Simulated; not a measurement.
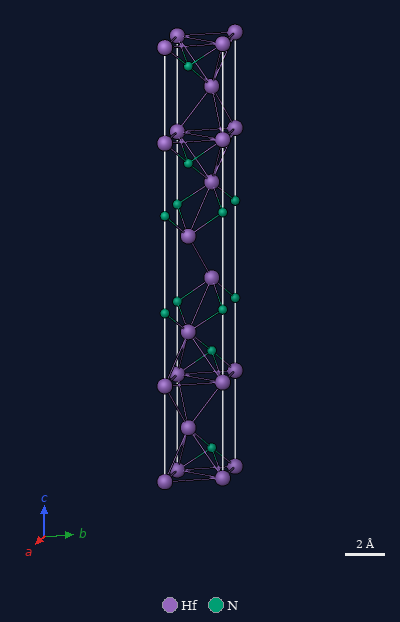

The structure as given in the input (ball-and-stick view of the cell 3 times as large as that of the calculation, set on its symmetry axes, seen slightly off an axis).

Run report: Hf3N2, geometry relaxation (part 1 of 2)

- system: Hf3N2 (R-3m, 5 atoms in the cell)
- method: DFT PBE, scalar-relativistic, plane waves, PAW, no spin polarisation

The structure derives from a Materials Project entry.

### What the program printed
```
basis.fft_grid_basis auto: the FFT boxes are laid along the combinations [[1, 0, -1], [0, 1, -1], [0, 0, 1]] of the cell's own vectors, 3.199, 3.199 and 7.972 Å long. The dense box has 24×24×54 points. Along the cell's own vectors, as sized, it would have 54×54×54, 5.06 times as many. Of the 12 symmetry operations that the crystal satisfies within crystal.symmetry.tolerance (time reversal apart; of a slab, those that keep its plane) the dense box along the cell's own vectors carries 12, and the one as laid loses 8 of those. basis.fft_grid_basis: typed keeps the cell's own vectors: state it where this run's energies or levels are differenced outside the engine with another run's, or held beside a run that keeps those vectors.
Engine: dft, aarch64-unknown-linux-gnu
Pseudopotentials: kind: paw
Pseudopotential: Hf, paw, valence charge 26, recommended cutoff 420 eV (normal), Hf.paw
Pseudopotential: N, paw, valence charge 5, recommended cutoff 420 eV (normal), N.paw
Functional definition: PBE
  parameter kappa = 0.804
  parameter beta = 0.06672455060314922
  exchange = pbe_x(kappa = kappa, mu = beta*pi^2/3)
  correlation = pbe_c(beta = beta)
Crystal: 5 atoms, lattice volume = 68.721 Å³
Basis set: ecut = 420 eV, 1351 PW (Γ), FFT grids on a1−a3, a2−a3, a3, exchange–correlation on 48×48×108 points (8 copies of the dense FFT grid, shifted against one another)
Bands: 53, of which v1, the nominal top of the filled ones, is band 44 counted from 1 (43 counted from 0)
Symmetry: 12 space group operations
Space group: R-3m (ITA 166), of the structure as read, at distance tolerance 4.1e-5 Å
k-points: 116 of 1000
Non-local potential: Hf, projectors of the file, l = 0: 3, l = 1: 2, l = 2: 2, l = 3: 3
Non-local potential: N, projectors of the file, l = 0: 2, l = 1: 2, l = 2: 1
PAW form: soft (Blöchl's): semilocal exchange-correlation on the pseudo side does not see the compensation charge
PAW one-centre angular grid: Hf, 590 points (default); XC on 64 Gauss nodes
PAW one-centre angular grid: N, 110 points (default); XC on 64 Gauss nodes
Initial density: superposition of atomic densities (neutral atoms: chi_scale 0, normalization atom), corrected by the library's trained network
Initial wavefunctions: pseudopotential atomic-orbital guess
Functional: x = pbe(κ = 0.804, μ = 0.2195149727645171), c = pbe(β = 0.06672455060314922)
SCF iter   1: F=—  HF=-47939.162683 eV  |F-HF|=—  |Δ(HF+E_count)|=         —  Δρ=9.28e-3  dr2=3.40e-1  ethr=1.77e-3  ⟨swp⟩=4.7  Hψ=17832  notcnv=0  defer=58
preconditioner: auto → Kerker (q_TF=auto, 2.843 Å⁻¹)  [metal: Δε(μ)=0.028 eV  Ē_g=17.902 eV  σ=0.050 eV  W_gap=0.30  n_scr=30 (ndim 8)  ℏωp=40.6 eV  f_vac=0.000  D(μ)=0.72/eV (n_scr^D=2)]
SCF iter   2: F=—  HF=-47939.138377 eV  |F-HF|=—  |Δ(HF+E_count)|=   2.43e-2  Δρ=5.50e-3  dr2=1.55e-1  ethr=3.87e-4  ⟨swp⟩=2.0  Hψ=7516  notcnv=0  defer=376
preconditioner: auto → Resta (q_TF=auto, 2.843 Å⁻¹)  ε∞=6.1  [insulator: Δε(μ)=0.062 eV  Ē_g=17.899 eV  σ=0.050 eV  W_gap=0.62  n_scr=30 (ndim 8)  ℏωp=40.6 eV  f_vac=0.000  D(μ)=0.72/eV (n_scr^D=2)  ε∞_Penn≈6.1]
SCF iter   3: F=—  HF=-47939.122439 eV  |F-HF|=—  |Δ(HF+E_count)|=   1.59e-2  Δρ=1.65e-3  dr2=1.51e-3  ethr=1.77e-4  ⟨swp⟩=2.3  Hψ=9446  notcnv=0  defer=408
SCF iter   4: F=—  HF=-47939.118559 eV  |F-HF|=—  |Δ(HF+E_count)|=   3.88e-3  Δρ=8.90e-4  dr2=7.84e-4  ethr=1.71e-6  ⟨swp⟩=3.1  Hψ=12598  notcnv=0  defer=407
SCF iter   5: F=—  HF=-47939.118335 eV  |F-HF|=—  |Δ(HF+E_count)|=   2.24e-4  Δρ=3.72e-4  dr2=1.42e-4  ethr=8.91e-7  ⟨swp⟩=2.0  Hψ=8432  notcnv=0  defer=407
SCF iter   6: F=—  HF=-47939.118300 eV  |F-HF|=—  |Δ(HF+E_count)|=   3.57e-5  Δρ=1.20e-4  dr2=7.85e-6  ethr=1.61e-7  ⟨swp⟩=2.0  Hψ=10749  notcnv=0  defer=407
SCF iter   7: F=—  HF=-47939.118312 eV  |F-HF|=—  |Δ(HF+E_count)|=   1.20e-5  Δρ=4.38e-5  dr2=1.15e-6  ethr=8.92e-9  ⟨swp⟩=3.0  Hψ=11781  notcnv=0  defer=407
SCF iter   8: F=—  HF=-47939.118312 eV  |F-HF|=—  |Δ(HF+E_count)|=   6.67e-7  Δρ=1.56e-5  dr2=1.33e-7  ethr=1.31e-9  ⟨swp⟩=2.1  Hψ=10817  notcnv=0  defer=407
SCF iter   9: F=-47939.118312 eV  HF=-47939.118312 eV  |F-HF|=4.66e-10  |Δ(HF+E_count)|=   5.49e-8  Δρ=2.73e-6  dr2=4.51e-9  ethr=1.14e-10  ⟨swp⟩=11.0  Hψ=30437  notcnv=0
SCF 1 converged in 9 iterations: F = -47939.118312 eV  dr2 = 4.51e-9
  greatest PAW one-centre occupation: 0.998 electrons in one spin orbital (limit 2), on the Hf atom at site 1 (counted from 0), in its partial waves of l = 0
relax step   1: F+E_penalty+E_count = -47939.11831228 eV  Δ(F+E_penalty+E_count) = +0.000e0 eV  max|allowed force component| = 1.962e-1 eV/Å  Δτ_max = 0.0000 Å  P = +5.076 GPa  Ω = 68.721 Å³  fix = [volume]  reactions: volume +5.076 GPa  (9 SCF iters, dr2 threshold 1.00e-7 eV, accepted)
Basis set: ecut = 420 eV, 1357 PW (Γ), FFT grids on a1−a3, a2−a3, a3, exchange–correlation on 48×48×108 points (8 copies of the dense FFT grid, shifted against one another)
Initial density: handed on by an earlier stage of this run
Initial wavefunctions: those handed on with the density
iter 1 solved again at ethr=3.61e-5 eV; its pass at ethr=3.10e-3 eV (dr2=3.18e-2 eV) is discarded
SCF iter   1: F=—  HF=-47939.109787 eV  |F-HF|=—  |Δ(HF+E_count)|=         —  Δρ=4.40e-3  dr2=3.08e-2  ethr=3.61e-5  ⟨swp⟩=2.4  Hψ=23433  notcnv=0
preconditioner: auto → Kerker (q_TF=auto, 2.843 Å⁻¹)  [metal: Δε(μ)=0.015 eV  Ē_g=17.884 eV  σ=0.050 eV  W_gap=0.17  n_scr=30 (ndim 8)  ℏωp=40.6 eV  f_vac=0.000  D(μ)=1.24/eV (n_scr^D=4)]
SCF iter   2: F=—  HF=-47939.106796 eV  |F-HF|=—  |Δ(HF+E_count)|=   2.99e-3  Δρ=2.23e-3  dr2=1.09e-2  ethr=3.50e-5  ⟨swp⟩=1.1  Hψ=6156  notcnv=0
SCF iter   3: F=—  HF=-47939.105384 eV  |F-HF|=—  |Δ(HF+E_count)|=   1.41e-3  Δρ=6.98e-4  dr2=1.33e-3  ethr=1.24e-5  ⟨swp⟩=2.0  Hψ=6437  notcnv=0
SCF iter   4: F=—  HF=-47939.105194 eV  |F-HF|=—  |Δ(HF+E_count)|=   1.90e-4  Δρ=3.07e-4  dr2=8.73e-5  ethr=1.51e-6  ⟨swp⟩=2.0  Hψ=8810  notcnv=0
SCF iter   5: F=—  HF=-47939.105162 eV  |F-HF|=—  |Δ(HF+E_count)|=   3.18e-5  Δρ=1.83e-4  dr2=3.25e-5  ethr=9.92e-8  ⟨swp⟩=2.0  Hψ=10041  notcnv=0
SCF iter   6: F=—  HF=-47939.105155 eV  |F-HF|=—  |Δ(HF+E_count)|=   7.63e-6  Δρ=5.16e-5  dr2=4.63e-6  ethr=3.70e-8  ⟨swp⟩=2.1  Hψ=9773  notcnv=0
SCF iter   7: F=—  HF=-47939.105153 eV  |F-HF|=—  |Δ(HF+E_count)|=   1.37e-6  Δρ=2.67e-5  dr2=6.79e-7  ethr=5.26e-9  ⟨swp⟩=2.0  Hψ=9954  notcnv=0
SCF iter   8: F=-47939.105153 eV  HF=-47939.105153 eV  |F-HF|=2.19e-7  |Δ(HF+E_count)|=   5.18e-7  Δρ=1.58e-5  dr2=2.39e-7  ethr=5.68e-10  ⟨swp⟩=7.4  Hψ=29067  notcnv=0
SCF 2 converged in 8 iterations: F = -47939.105153 eV  dr2 = 2.39e-7
relax step   2: F+E_penalty+E_count = -47939.10515266 eV  Δ(F+E_penalty+E_count) = +1.316e-2 eV  max|allowed force component| = 4.774e-1 eV/Å  Δτ_max = 0.0257 Å  P = +4.400 GPa  Ω = 68.721 Å³  energy of the carried Pulay correction = +4.852e-17 eV  fix = [volume]  (8 SCF iters, dr2 threshold 5.00e-7 eV, rejected (line search))
Basis set: ecut = 420 eV, 1339 PW (Γ), FFT grids on a1−a3, a2−a3, a3, exchange–correlation on 48×48×108 points (8 copies of the dense FFT grid, shifted against one another)
iter 1 solved again at ethr=2.68e-5 eV; its pass at ethr=3.10e-3 eV (dr2=2.36e-2 eV) is discarded
SCF iter   1: F=—  HF=-47939.123619 eV  |F-HF|=—  |Δ(HF+E_count)|=         —  Δρ=3.40e-3  dr2=2.29e-2  ethr=2.68e-5  ⟨swp⟩=2.2  Hψ=22147  notcnv=0
preconditioner: auto → Kerker (q_TF=auto, 2.843 Å⁻¹)  [metal: Δε(μ)=0.005 eV  Ē_g=17.900 eV  σ=0.050 eV  W_gap=0.06  n_scr=30 (ndim 8)  ℏωp=40.6 eV  f_vac=0.000  D(μ)=1.71/eV (n_scr^D=4)]
SCF iter   2: F=—  HF=-47939.121634 eV  |F-HF|=—  |Δ(HF+E_count)|=   1.98e-3  Δρ=1.72e-3  dr2=7.81e-3  ethr=2.60e-5  ⟨swp⟩=1.0  Hψ=6151  notcnv=0
SCF iter   3: F=—  HF=-47939.120764 eV  |F-HF|=—  |Δ(HF+E_count)|=   8.70e-4  Δρ=5.67e-4  dr2=8.88e-4  ethr=8.88e-6  ⟨swp⟩=2.0  Hψ=6556  notcnv=0
SCF iter   4: F=—  HF=-47939.120575 eV  |F-HF|=—  |Δ(HF+E_count)|=   1.89e-4  Δρ=2.50e-4  dr2=8.39e-5  ethr=1.01e-6  ⟨swp⟩=2.0  Hψ=8805  notcnv=0
SCF iter   5: F=—  HF=-47939.120573 eV  |F-HF|=—  |Δ(HF+E_count)|=   2.45e-6  Δρ=1.56e-4  dr2=2.37e-5  ethr=9.53e-8  ⟨swp⟩=2.0  Hψ=8871  notcnv=0
SCF iter   6: F=—  HF=-47939.120571 eV  |F-HF|=—  |Δ(HF+E_count)|=   2.05e-6  Δρ=4.04e-5  dr2=1.86e-6  ethr=2.69e-8  ⟨swp⟩=2.0  Hψ=9913  notcnv=0
SCF iter   7: F=—  HF=-47939.120568 eV  |F-HF|=—  |Δ(HF+E_count)|=   2.77e-6  Δρ=2.64e-5  dr2=4.91e-7  ethr=2.11e-9  ⟨swp⟩=3.0  Hψ=11683  notcnv=0
SCF iter   8: F=—  HF=-47939.120568 eV  |F-HF|=—  |Δ(HF+E_count)|=   1.15e-7  Δρ=1.14e-5  dr2=1.90e-7  ethr=5.58e-10  ⟨swp⟩=2.0  Hψ=11158  notcnv=0
SCF iter   9: F=—  HF=-47939.120568 eV  |F-HF|=—  |Δ(HF+E_count)|=   5.95e-8  Δρ=4.98e-6  dr2=1.76e-8  ethr=2.16e-10  ⟨swp⟩=2.0  Hψ=11247  notcnv=0
SCF iter  10: F=—  HF=-47939.120568 eV  |F-HF|=—  |Δ(HF+E_count)|=   8.85e-9  Δρ=1.13e-6  dr2=1.02e-9  ethr=2.00e-11  ⟨swp⟩=2.0  Hψ=11244  notcnv=0
SCF iter  11: F=-47939.120568 eV  HF=-47939.120568 eV  |F-HF|=2.55e-10  |Δ(HF+E_count)|=  3.93e-10  Δρ=5.72e-7  dr2=2.58e-10  ethr=1.00e-12  ⟨swp⟩=6.0  Hψ=26690  notcnv=0
the search or the solves at the SCF's close seem to have found levels that the self-consistency loop had missed (the run counts 2). By its estimate they hold under 1e-12 electrons; where the run keeps them, the occupations were computed again with them
SCF 3 converged in 11 iterations: F = -47939.120568 eV  dr2 = 2.58e-10
relax step   3: F+E_penalty+E_count = -47939.12056784 eV  Δ(F+E_penalty+E_count) = -2.256e-3 eV  max|allowed force component| = 9.843e-2 eV/Å  Δτ_max = 0.0081 Å  P = +4.867 GPa  Ω = 68.721 Å³  fix = [volume]  reactions: volume +4.867 GPa  (11 SCF iters, accepted)
Basis set: ecut = 420 eV, 1333 PW (Γ), FFT grids on a1−a3, a2−a3, a3, exchange–correlation on 48×48×108 points (8 copies of the dense FFT grid, shifted against one another)
iter 1 solved again at ethr=7.17e-6 eV; its pass at ethr=3.10e-3 eV (dr2=6.31e-3 eV) is discarded
SCF iter   1: F=—  HF=-47939.122215 eV  |F-HF|=—  |Δ(HF+E_count)|=         —  Δρ=1.08e-3  dr2=6.30e-3  ethr=7.17e-6  ⟨swp⟩=2.1  Hψ=19506  notcnv=0
preconditioner: auto → Kerker (q_TF=auto, 2.843 Å⁻¹)  [metal: Δε(μ)=0.012 eV  Ē_g=17.905 eV  σ=0.050 eV  W_gap=0.14  n_scr=30 (ndim 8)  ℏωp=40.6 eV  f_vac=0.000  D(μ)=1.55/eV (n_scr^D=4)]
SCF iter   2: F=—  HF=-47939.121817 eV  |F-HF|=—  |Δ(HF+E_count)|=   3.98e-4  Δρ=6.48e-4  dr2=2.56e-3  ethr=7.16e-6  ⟨swp⟩=1.0  Hψ=6150  notcnv=0
SCF iter   3: F=—  HF=-47939.121578 eV  |F-HF|=—  |Δ(HF+E_count)|=   2.39e-4  Δρ=2.03e-4  dr2=1.32e-4  ethr=2.91e-6  ⟨swp⟩=2.4  Hψ=9677  notcnv=0
SCF iter   4: F=—  HF=-47939.121542 eV  |F-HF|=—  |Δ(HF+E_count)|=   3.51e-5  Δρ=1.47e-4  dr2=2.44e-5  ethr=1.50e-7  ⟨swp⟩=2.0  Hψ=10519  notcnv=0
SCF iter   5: F=—  HF=-47939.121536 eV  |F-HF|=—  |Δ(HF+E_count)|=   6.25e-6  Δρ=4.96e-5  dr2=1.77e-6  ethr=2.78e-8  ⟨swp⟩=2.0  Hψ=11248  notcnv=0
SCF iter   6: F=-47939.121536 eV  HF=-47939.121536 eV  |F-HF|=3.11e-7  |Δ(HF+E_count)|=   2.79e-7  Δρ=1.78e-5  dr2=3.06e-7  ethr=5.68e-10  ⟨swp⟩=7.8  Hψ=29926  notcnv=0
the search or the solves at the SCF's close seem to have found levels that the self-consistency loop had missed (the run counts 1). By its estimate they hold under 1e-12 electrons; where the run keeps them, the occupations were computed again with them
SCF 4 converged in 6 iterations: F = -47939.121536 eV  dr2 = 3.06e-7
relax step   4: F+E_penalty+E_count = -47939.12153556 eV  Δ(F+E_penalty+E_count) = -9.677e-4 eV  max|allowed force component| = 3.522e-2 eV/Å  Δτ_max = 0.0044 Å  P = +4.891 GPa  Ω = 68.721 Å³  fix = [volume]  reactions: volume +4.891 GPa  (6 SCF iters, dr2 threshold 5.00e-7 eV, accepted)
iter 1 solved again at ethr=4.56e-7 eV; its pass at ethr=3.10e-3 eV (dr2=4.01e-4 eV) is discarded
SCF iter   1: F=—  HF=-47939.121616 eV  |F-HF|=—  |Δ(HF+E_count)|=         —  Δρ=2.96e-4  dr2=4.08e-4  ethr=4.56e-7  ⟨swp⟩=2.0  Hψ=20622  notcnv=0
preconditioner: auto → Kerker (q_TF=auto, 2.843 Å⁻¹)  [metal: Δε(μ)=0.026 eV  Ē_g=17.904 eV  σ=0.050 eV  W_gap=0.29  n_scr=30 (ndim 8)  ℏωp=40.6 eV  f_vac=0.000  D(μ)=1.38/eV (n_scr^D=4)]
SCF iter   2: F=—  HF=-47939.121594 eV  |F-HF|=—  |Δ(HF+E_count)|=   2.16e-5  Δρ=1.82e-4  dr2=1.73e-4  ethr=4.56e-7  ⟨swp⟩=1.0  Hψ=6148  notcnv=0
SCF iter   3: F=—  HF=-47939.121577 eV  |F-HF|=—  |Δ(HF+E_count)|=   1.65e-5  Δρ=6.38e-5  dr2=6.95e-6  ethr=1.96e-7  ⟨swp⟩=2.2  Hψ=7873  notcnv=0
SCF iter   4: F=—  HF=-47939.121605 eV  |F-HF|=—  |Δ(HF+E_count)|=   2.73e-5  Δρ=3.90e-5  dr2=1.51e-6  ethr=7.90e-9  ⟨swp⟩=2.0  Hψ=11083  notcnv=0
SCF iter   5: F=—  HF=-47939.121604 eV  |F-HF|=—  |Δ(HF+E_count)|=   3.92e-7  Δρ=1.42e-5  dr2=3.03e-7  ethr=1.72e-9  ⟨swp⟩=2.0  Hψ=9623  notcnv=0
SCF iter   6: F=-47939.121604 eV  HF=-47939.121604 eV  |F-HF|=1.80e-8  |Δ(HF+E_count)|=   9.43e-8  Δρ=5.06e-6  dr2=2.10e-8  ethr=8.81e-11  ⟨swp⟩=6.8  Hψ=28031  notcnv=0
SCF 5 converged in 6 iterations: F = -47939.121604 eV  dr2 = 2.10e-8
relax step   5: F+E_penalty+E_count = -47939.12160428 eV  Δ(F+E_penalty+E_count) = -6.872e-5 eV  max|allowed force component| = 1.211e-2 eV/Å  Δτ_max = 0.0033 Å  P = +4.859 GPa  Ω = 68.721 Å³  energy of the carried Pulay correction = -2.426e-17 eV  fix = [volume]  reactions: volume +4.859 GPa  (6 SCF iters, dr2 threshold 7.75e-8 eV, accepted)
Initial wavefunctions: pseudopotential atomic-orbital guess (no wavefunctions were taken with the density)
iter 1 solved again at ethr=3.25e-8 eV; its pass at ethr=3.10e-3 eV (dr2=2.86e-5 eV) is discarded
SCF iter   1: F=—  HF=-47939.121554 eV  |F-HF|=—  |Δ(HF+E_count)|=         —  Δρ=9.30e-6  dr2=2.45e-8  ethr=3.25e-8  ⟨swp⟩=3.7  Hψ=37664  notcnv=0
preconditioner: auto → Kerker (q_TF=auto, 2.843 Å⁻¹)  [metal: Δε(μ)=0.029 eV  Ē_g=17.904 eV  σ=0.050 eV  W_gap=0.32  n_scr=30 (ndim 8)  ℏωp=40.6 eV  f_vac=0.000  D(μ)=1.33/eV (n_scr^D=4)]
SCF iter   2: F=—  HF=-47939.121585 eV  |F-HF|=—  |Δ(HF+E_count)|=   3.05e-5  Δρ=5.62e-6  dr2=1.64e-8  ethr=2.79e-11  ⟨swp⟩=3.7  Hψ=16081  notcnv=0
SCF iter   3: F=—  HF=-47939.121585 eV  |F-HF|=—  |Δ(HF+E_count)|=   7.32e-9  Δρ=3.33e-6  dr2=9.28e-9  ethr=1.87e-11  ⟨swp⟩=2.0  Hψ=10226  notcnv=0
SCF iter   4: F=—  HF=-47939.121585 eV  |F-HF|=—  |Δ(HF+E_count)|=   1.91e-9  Δρ=8.47e-7  dr2=1.39e-9  ethr=1.05e-11  ⟨swp⟩=2.0  Hψ=11221  notcnv=0
SCF iter   5: F=-47939.121585 eV  HF=-47939.121585 eV  |F-HF|=1.46e-10  |Δ(HF+E_count)|=  5.09e-11  Δρ=3.13e-7  dr2=1.57e-10  ethr=1.00e-12  ⟨swp⟩=5.5  Hψ=24678  notcnv=0
SCF 6 converged in 5 iterations: F = -47939.121585 eV  dr2 = 1.57e-10
relax step   6: F+E_penalty+E_count = -47939.12158489 eV  Δ(F+E_penalty+E_count) = +1.939e-5 eV  max|allowed force component| = 1.215e-2 eV/Å  Δτ_max = 0.0000 Å  P = +4.859 GPa  Ω = 68.721 Å³  fix = [volume]  reactions: volume +4.859 GPa  stress off target by 1.67e-1 GPa on what of the cell is left free  SCF on the basis re-selected at this cell (its energy is not comparable with the rows above)  (5 SCF iters)
```

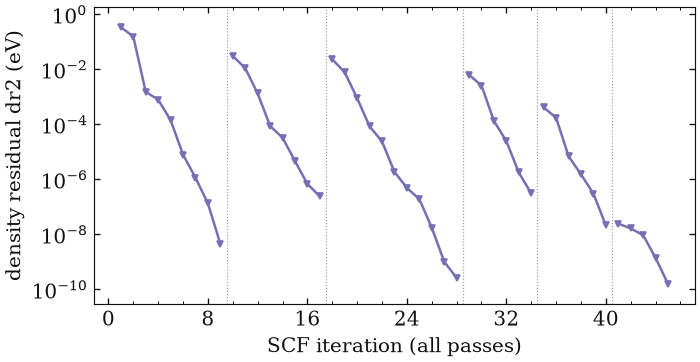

Convergence of the self-consistent field: density residual dr2 against the SCF iteration. The dotted lines part the SCF passes of the relaxation: geometry steps, rejected trials and re-solves on a re-selected basis. The 6 passes take 5 to 11 iterations each, 45 in all.

The PBE fixed-volume relaxation behind this (5 atoms in its input) needed 19 s of wall time on 8 threads of Arm Neoverse V2, with a peak memory of 0.62 GiB. The command was `dft run input.yaml --threads 8 --pin off --max-ram 15360MiB --backend cpu --events-out ev --progress --plain --runs-dir out`. The host was shared with other jobs. The program was a development build.
